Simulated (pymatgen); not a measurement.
# X-ray and neutron powder patterns of Li₆CoCl₈

Li₆CoCl₈ (space group Fm3̄m, No. 225); a = 10.258 Å. Both patterns were computed from this one structure by kinematic theory, for X-rays of 0.7293 Å and neutrons of 1.5402 Å (nuclear scattering alone). The axis Q = 4π sin θ/λ doesn’t depend on the wavelength, so lines of the same planes stand at the same place.

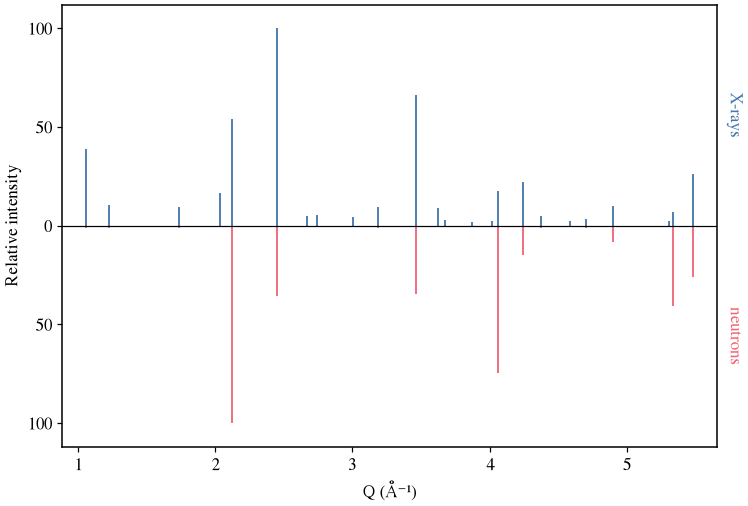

In the range that both cover, (400) (d = 2.565 Å) is the strongest line with X-rays and (222) (d = 2.961 Å) with neutrons. (622) goes from 17 % with X-rays to 75 % with neutrons. (400) goes from 100 % with X-rays to 35 % with neutrons. X-rays scatter from electrons, so Co with 27 of them outweighs Li with 3, and the atoms' scattering falls off towards high Q. Neutrons scatter from nuclei, without such a fall-off, and with scattering lengths that have nothing to do with the number of electrons: 2.5 fm for Co, 9.6 fm for Cl and −1.9 fm for Li. The negative sign of Li means a phase opposite to that of the other nuclei. The X-ray pattern was computed with B factors of 0.3 to 0.4 Å², the neutron pattern with B factors of 0.9 to 1.9 Å². Both patterns are scaled to their strongest line in the range shown; lines under about 2 % are missing.

Run times and hardware (pymatgen, Li6CoCl8), all on 1 thread of Arm Neoverse V2, shared host:

| run | wall time |
| --- | --- |
| X-ray powder pattern | 1.5 s |
| neutron powder pattern | 1.3 s |
